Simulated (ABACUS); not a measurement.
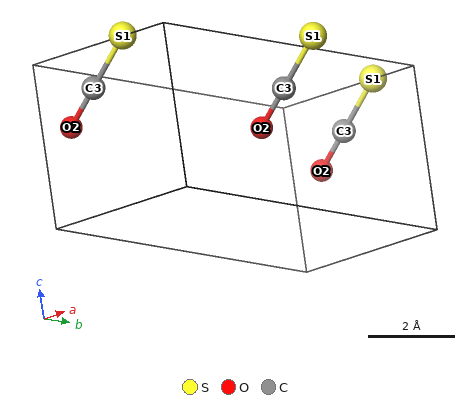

**Figure 1.** The structure as given in the input (ball-and-stick view of the cell 2 times as large as that of the calculation, set on its symmetry axes, seen at an oblique angle; atoms are numbered from 1 in the order of the input). An atom can appear more than once, as a periodic image. Near neighbours in the periodic cell (some may lie outside the picture): S has 1 C at 1.56 Å; O has 1 C at 1.18 Å; C has 1 O at 1.18 Å and 1 S at 1.56 Å.

# CSO: band-structure run (part 1 of 2)

CSO (3 atoms in the cell), computed with Kohn-Sham DFT of a periodic cell, LDA, GBRV ultrasoft 1.5 LDA, no spin polarisation (ABACUS 3.10.1).

The structure derives from a Materials Project entry.

Output:
```
ABACUS v3.10.1

               Atomic-orbital Based Ab-initio Computation at UStc

 ------------------------------------------------------------------------------------

 READING GENERAL INFORMATION
                           global_out_dir = OUT.CSO/
                           global_in_card = INPUT
                               pseudo_dir = ./
                              orbital_dir =
                                    DSIZE = 4
                                    GSIZE = 1

 READING UNITCELL INFORMATION
                                    ntype = 3
                  lattice constant (Bohr) = 1.88973
              lattice constant (Angstrom) = 1

 READING ATOM TYPE 1
                               atom label = S
                      L=0, number of zeta = 1
                      L=1, number of zeta = 1
                      L=2, number of zeta = 1
             number of atom for this type = 1

 READING ATOM TYPE 2
                               atom label = O
                      L=0, number of zeta = 1
                      L=1, number of zeta = 1
                      L=2, number of zeta = 1
             number of atom for this type = 1

 READING ATOM TYPE 3
                               atom label = C
                      L=0, number of zeta = 1
                      L=1, number of zeta = 1
                      L=2, number of zeta = 1
             number of atom for this type = 1

                        TOTAL ATOM NUMBER = 3
DIRECT COORDINATES
    atom                   x                   y                   z     mag                  vx                  vy                  vz
taud_S1            0.3116820000        0.3116820000        0.9985050000  0.0000        0.0000000000        0.0000000000        0.0000000000
taud_O1            0.7837420000        0.7837420000        0.4364290000  0.0000        0.0000000000        0.0000000000        0.0000000000
taud_C1            0.5803870000        0.5803870000        0.2483450000  0.0000        0.0000000000        0.0000000000        0.0000000000

                          Volume (Bohr^3) = 527.401
                             Volume (A^3) = 78.1526

 Lattice vectors: (Cartesian coordinate: in unit of a_0)
             +4.46375                  +0                  +0
             -1.43324             +4.2274                  +0
            -0.542423           -0.756651            +4.14162
 Reciprocal vectors: (Cartesian coordinate: in unit of 2 pi/a_0)
            +0.224027          +0.0759533          +0.0432167
                   -0           +0.236552          +0.0432167
                   +0                  -0           +0.241451
 The esolver type has been set to : ksdft_pw

                PAO radial cut off (Bohr) = 10

 Read in pseudopotential file is s_lda_v1.4.uspp.F.UPF
                     pseudopotential type = US
          exchange-correlation functional = PZ
                 nonlocal core correction = 1
                        valence electrons = 6
                                     lmax = 2
                           number of zeta = 2
                     number of projectors = 6
                           L of projector = 0
                           L of projector = 0
                           L of projector = 1
                           L of projector = 1
                           L of projector = 2
                           L of projector = 2
                PAO radial cut off (Bohr) = 10

 Read in pseudopotential file is o_lda_v1.2.uspp.F.UPF
                     pseudopotential type = US
          exchange-correlation functional = PZ
                 nonlocal core correction = 1
                        valence electrons = 6
                                     lmax = 2
                           number of zeta = 2
                     number of projectors = 5
                           L of projector = 0
                           L of projector = 0
                           L of projector = 1
                           L of projector = 1
                           L of projector = 2
                PAO radial cut off (Bohr) = 10

 Read in pseudopotential file is c_lda_v1.2.uspp.F.UPF
                     pseudopotential type = US
          exchange-correlation functional = PZ
                 nonlocal core correction = 1
                        valence electrons = 4
                                     lmax = 1
                           number of zeta = 2
                     number of projectors = 4
                           L of projector = 0
                           L of projector = 0
                           L of projector = 1
                           L of projector = 1
     initial pseudo atomic orbital number = 12

 SETUP THE ELECTRONS NUMBER
             electron number of element S = 6
       total electron number of element S = 6
             electron number of element O = 6
       total electron number of element O = 6
             electron number of element C = 4
       total electron number of element C = 4
            AUTOSET number of electrons:  = 16
                           occupied bands = 8
                                   NBANDS = 18
                                   NLOCAL = 27

 SETUP THE PLANE WAVE BASIS
 energy cutoff for charge/potential (unit:Ry) = 160
            fft grid for charge/potential = [ 36, 36, 36 ]
                        fft grid division = [ 1, 1, 1 ]
        big fft grid for charge/potential = [ 50, 50, 45 ]
                                     nbxx = 112500
                                     nrxx = 46656

 SETUP PLANE WAVES FOR CHARGE/POTENTIAL
                    number of plane waves = 17999
                         number of sticks = 849

 PARALLEL PW FOR CHARGE/POTENTIAL
     PROC   COLUMNS(POT)             PW
        1            849          17999
 --------------- sum -------------------
        1            849          17999
                            number of |g| = 4628
                                  max |g| = 14.4723
                                  min |g| = 0

 energy cutoff for dense charge/potential (unit:Ry) = 320
      fft grid for dense charge/potential = [ 50, 50, 45 ]
                                     nrxx = 112500

 SETUP PLANE WAVES FOR dense CHARGE/POTENTIAL
                    number of plane waves = 50927
                         number of sticks = 1713

 PARALLEL PW FOR dense CHARGE/POTENTIAL
     PROC   COLUMNS(POT)             PW
        1           1713          50927
 --------------- sum -------------------
        1           1713          50927
                            number of |g| = 12984
                                  max |g| = 28.9443
                                  min |g| = 0

----------- Double Check Mixing Parameters Begin ------------
mixing_type: broyden
mixing_beta: 0.7
mixing_gg0: 1
mixing_gg0_min: 0.1
mixing_ndim: 8
----------- Double Check Mixing Parameters End ------------

 LATTICE VECTORS: (CARTESIAN COORDINATE: IN UNIT OF A0)
             +4.46375                  +0                  +0
             -1.43324             +4.2274                  +0
            -0.542423           -0.756651            +4.14162
                       right hand lattice = 1
                                   NORM_A = 4.46375
                                   NORM_B = 4.46375
                                   NORM_C = 4.24497
                           ALPHA (DEGREE) = 97.3413
                           BETA  (DEGREE) = 97.3413
                           GAMMA (DEGREE) = 108.729

 The lattice vectors have been changed (STRU_SIMPLE.cif)

(for optimal symmetric configuration:)
                             BRAVAIS TYPE = 13
                     BRAVAIS LATTICE NAME = 13. Monoclinic A (base-center)
                                    ibrav = 13
                                    IBRAV = 13
                                  BRAVAIS = BASE CENTERED MONOLINIC CELL
                       LATTICE CONSTANT A = 5.20143
                                B/A RATIO = 1.39495
                                C/A RATIO = 1.98748
                                COS(BETA) = -0.91624
Original cell was already a primitive cell.
                        ROTATION MATRICES = 4
              PURE POINT GROUP OPERATIONS = 2
                   SPACE GROUP OPERATIONS = 2
                                       C2 = 0
                                       C3 = 0
                                       C4 = 0
                                       C6 = 0
                                       S1 = 1
                                       S3 = 0
                                       S4 = 0
                                       S6 = 0
                              POINT GROUP = C_1h
                                       C2 = 0
                                       C3 = 0
                                       C4 = 0
                                       C6 = 0
                                       S1 = 1
                                       S3 = 0
                                       S4 = 0
                                       S6 = 0
               POINT GROUP IN SPACE GROUP = C_1h

 SETUP K-POINTS
                                    nspin = 1
                   Input type of k points = Monkhorst-Pack(Gamma)
                                   nkstot = 216
                       right hand lattice = 1
(for reciprocal lattice: )
                             BRAVAIS TYPE = 13
                     BRAVAIS LATTICE NAME = 13. Monoclinic A (base-center)
                                    ibrav = 13
                       right hand lattice = 1
(for k-lattice: )
                             BRAVAIS TYPE = 13
                     BRAVAIS LATTICE NAME = 13. Monoclinic A (base-center)
                                    ibrav = 13
                       right hand lattice = 1
                        ROTATION MATRICES = 4
                               nkstot_ibz = 68
K-POINTS REDUCTION ACCORDING TO SYMMETRY
     IBZ    DIRECT_X    DIRECT_Y    DIRECT_Z  WEIGHT  ibz2bz
       1  0.00000000  0.00000000  0.00000000  0.0046       0
       2  0.16666667  0.00000000  0.00000000  0.0185       1
       3  0.33333333  0.00000000  0.00000000  0.0185       2
       4  0.50000000  0.00000000  0.00000000  0.0093       3
       5  0.16666667  0.16666667  0.00000000  0.0093       7
       6  0.33333333  0.16666667  0.00000000  0.0185       8
       7  0.50000000  0.16666667  0.00000000  0.0185       9
       8 -0.16666667  0.33333333  0.00000000  0.0185      10
       9 -0.16666667  0.16666667  0.00000000  0.0093      11
      10  0.33333333  0.33333333  0.00000000  0.0093      14
      11  0.50000000  0.33333333  0.00000000  0.0185      15
      12 -0.33333333  0.33333333  0.00000000  0.0093      16
      13  0.50000000  0.50000000  0.00000000  0.0046      21
      14  0.00000000  0.00000000  0.16666667  0.0093      36
      15  0.16666667  0.00000000  0.16666667  0.0185      37
      16  0.33333333  0.00000000  0.16666667  0.0185      38
      17  0.50000000  0.00000000  0.16666667  0.0185      39
      18  0.33333333  0.00000000 -0.16666667  0.0185      40
      19 -0.16666667  0.00000000  0.16666667  0.0185      41
      20  0.16666667  0.16666667  0.16666667  0.0093      43
      21  0.33333333  0.16666667  0.16666667  0.0185      44
      22  0.50000000  0.16666667  0.16666667  0.0185      45
      23 -0.33333333  0.16666667  0.16666667  0.0185      46
      24 -0.16666667  0.16666667  0.16666667  0.0185      47
      25  0.33333333  0.33333333  0.16666667  0.0093      50
      26  0.50000000  0.33333333  0.16666667  0.0185      51
      27 -0.33333333  0.33333333  0.16666667  0.0185      52
      28 -0.16666667  0.33333333  0.16666667  0.0185      53
      29  0.50000000  0.50000000  0.16666667  0.0093      57
      30  0.50000000  0.33333333 -0.16666667  0.0185      58
[... 38 further k points ...]

                               nkstot now = 68
[... K-POINTS DIRECT COORDINATES: 68 rows ...]

           k-point number in this process = 17
       minimum distributed K point number = 17
[... stars of the k points ...]

[... K-POINTS CARTESIAN COORDINATES: 17 rows ...]

[... K-POINTS DIRECT COORDINATES: 17 rows ...]

 SETUP PLANE WAVES FOR WAVE FUNCTIONS
     energy cutoff for wavefunc (unit:Ry) = 40
              fft grid for wave functions = [ 36, 36, 36 ]
                    number of plane waves = 3045
                         number of sticks = 265

 PARALLEL PW FOR WAVE FUNCTIONS
     PROC   COLUMNS(POT)             PW
        1            265           3045
 --------------- sum -------------------
        1            265           3045

 SETUP NONLOCAL PSEUDOPOTENTIALS IN PLANE WAVE BASIS
 S non-local projectors:
 projector 1 L=0
 projector 2 L=0
 projector 3 L=1
 projector 4 L=1
 projector 5 L=2
 projector 6 L=2
 O non-local projectors:
 projector 1 L=0
 projector 2 L=0
 projector 3 L=1
 projector 4 L=1
 projector 5 L=2
 C non-local projectors:
 projector 1 L=0
 projector 2 L=0
 projector 3 L=1
 projector 4 L=1
      TOTAL NUMBER OF NONLOCAL PROJECTORS = 39

 Init Non-Local PseudoPotential table :
 Init Non-Local-Pseudopotential done.

                                     npwx = 2259

 Make real space PAO into reciprocal space.
       max mesh points in Pseudopotential = 725
     dq(describe PAO in reciprocal space) = 0.01
                                    max q = 763

 number of pseudo atomic orbitals for S is 2
WARNING: norm of atomic wavefunction # 2 of atomic type S is 0.999996, renormalized

 number of pseudo atomic orbitals for O is 2

 number of pseudo atomic orbitals for C is 2
WARNING: norm of atomic wavefunction # 2 of atomic type C is 0.999991, renormalized

 -------------------------------------------
 SELF-CONSISTENT
 -------------------------------------------
                                 init_chg = atomic

 PW ALGORITHM --------------- ION=   1  ELEC=   1--------------------------------

 Density error is 0.335989395147
                          Error Threshold = 0.01
----------------------------------------------------------
     Energy           Rydberg                 eV
----------------------------------------------------------
 E_KohnSham     -67.6913459994       -920.9880108814
 E_Harris       -63.9506528054       -870.0932689736
 E_Fermi        -0.0589751666        -0.8023983064
----------------------------------------------------------

 PW ALGORITHM --------------- ION=   1  ELEC=   2--------------------------------

 Density error is 0.498242397418
                          Error Threshold = 0.00209993371967
----------------------------------------------------------
     Energy           Rydberg                 eV
----------------------------------------------------------
 E_KohnSham     -67.7285933695       -921.4947873497
 E_Harris       -71.2817331220       -969.8377337744
 E_Fermi        0.0539913425         0.7345899010
----------------------------------------------------------

 PW ALGORITHM --------------- ION=   1  ELEC=   3--------------------------------

 Density error is 0.0187037053446
                          Error Threshold = 0.00209993371967
----------------------------------------------------------
     Energy           Rydberg                 eV
----------------------------------------------------------
 E_KohnSham     -67.8212737563       -922.7557687041
 E_Harris       -67.4888877369       -918.2334249035
 E_Fermi        0.0047348476         0.0644209062
----------------------------------------------------------

 PW ALGORITHM --------------- ION=   1  ELEC=   4--------------------------------
```

Run time: a run of the LDA band structure behind this (3 atoms in its input) took 78 s of wall time on 4 MPI ranks of AMD EPYC 7R43 (Zen 3). The host was shared with other jobs.
